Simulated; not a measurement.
# Single-point calculation of MgSiNH6 (charge +1)

MgSiNH6, charge +1, SMILES [NH3+][Mg][SiH3], computed with RKS wB97M-V/def2-TZVPP.

The geometry is a minimum found at another level. The geometry comes from this level: PBE0-D4/def2-TZVP.

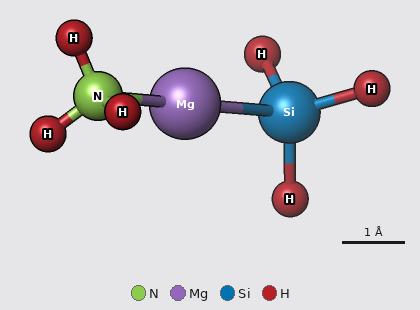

The input geometry (ball-and-stick view, seen at a tilt). Sticks mark near contacts.

**Input**
```yaml
crystal:
  periodic: [false, false, false]
  atoms:
    - {symbol: N, position_ang: [-1.010852, 1.615484, -1.360521]}
    - {symbol: Mg, position_ang: [-0.090983, 0.139016, -0.123191]}
    - {symbol: Si, position_ang: [1.013371, -1.620205, 1.363832]}
    - {symbol: H, position_ang: [-1.323187, 1.250850, -2.260530]}
    - {symbol: H, position_ang: [-0.393012, 2.395703, -1.584300]}
    - {symbol: H, position_ang: [-1.837698, 2.037669, -0.937878]}
    - {symbol: H, position_ang: [2.451171, -1.696370, 1.002880]}
    - {symbol: H, position_ang: [0.341937, -2.921655, 1.121562]}
    - {symbol: H, position_ang: [0.849253, -1.200503, 2.778156]}
basis:
  gaussian: {orbitals: def2-TZVPP}
total_charge: 1
hamiltonian: {xc: {name: wB97M-V}}
```

Command:
```bash
dft run in.yaml --threads 2 --pin off --events-out ev --progress --plain --max-ram 4352MiB
```

**Output**
```
Functional definition: wB97M-V
  name "wB97M-V"
  cite "Mardirossian & Head-Gordon, J. Chem. Phys. 144, 214110 (2016) doi:10.1063/1.4952647"
  cite "Becke, J. Chem. Phys. 107, 8554 (1997) doi:10.1063/1.475007"
  cite "Vydrov & Van Voorhis, J. Chem. Phys. 133, 244103 (2010) doi:10.1063/1.3521275"
  # Of w^i u^j: cxij and so on, Table III.
  parameter omega = 0.3/bohr
  parameter cx = 0.15
  parameter cx01 = 1.007
  parameter cx10 = 0.259
  parameter css00 = 0.443
  parameter css04 = -1.437
  parameter css10 = -4.535
  parameter css20 = -3.390
  parameter css43 = 4.278
  parameter cos00 = 1.000
  parameter cos10 = 1.358
  parameter cos20 = 2.924
  parameter cos21 = -8.812
  parameter cos60 = -1.390
  parameter cos61 = 9.142
  parameter b = 6.0
  parameter c = 0.01
  gx(w, u) = 1 - cx + cx01*u + cx10*w
  gss(w, u) = css00 + css04*u^4 + css10*w + css20*w^2 + css43*w^4*u^3
  gos(w, u) = cos00 + cos10*w + (cos20 + cos21*u)*w^2 + (cos60 + cos61*u)*w^6
  exchange = spin_sum(e_x_unif_sr(omega)*gx(b97_w, b97_u_x)) + cx*exact_x_sr(omega) + exact_x_lr(omega)
  correlation = spin_sum(e_c_pw_mod_same_spin*gss(b97_w, b97_u_same))
      + integral(e_c_pw_mod_opposite_spin*gos(b97_w_opposite, b97_u_opposite)) + vv10(b, c)
1088 factors; their error is unknown
283 factors; integrals over basis functions are off by at most 2.9e-5 eV
mean field evaluation 1: about -14895.6381 eV, gradient 6.5e1 eV
mean field evaluation 2: about -14896.7612 eV, gradient 5.8e1 eV
mean field evaluation 4: about -14903.1365 eV, gradient 9.0e-1 eV
mean field evaluation 8: about -14903.1566 eV, gradient 2.3e-1 eV
mean field -14903.15667807 eV, -547.6809061968 hartree, gradient 8.1e-5 eV, S^2 0.000000; 0 other end points of the search recorded, 0 dependent functions left out
reference -14903.15674435 eV, -547.6809086325 hartree; 19, 19 occupied and 170, 170 virtual orbitals, 1088 factors
Total energy: -14903.15674435 eV, -547.6809086325 hartree
```

**Summary**

```tsv
quantity	value
outcome	converged
total energy	−14903.1567 eV
SCF solution under orbital rotations	stable
hardware	2 threads of Arm Neoverse V2, 23 GiB of memory available, shared host
wall time	7 s (CPU time 14 s)
peak memory	0.38 GiB
```
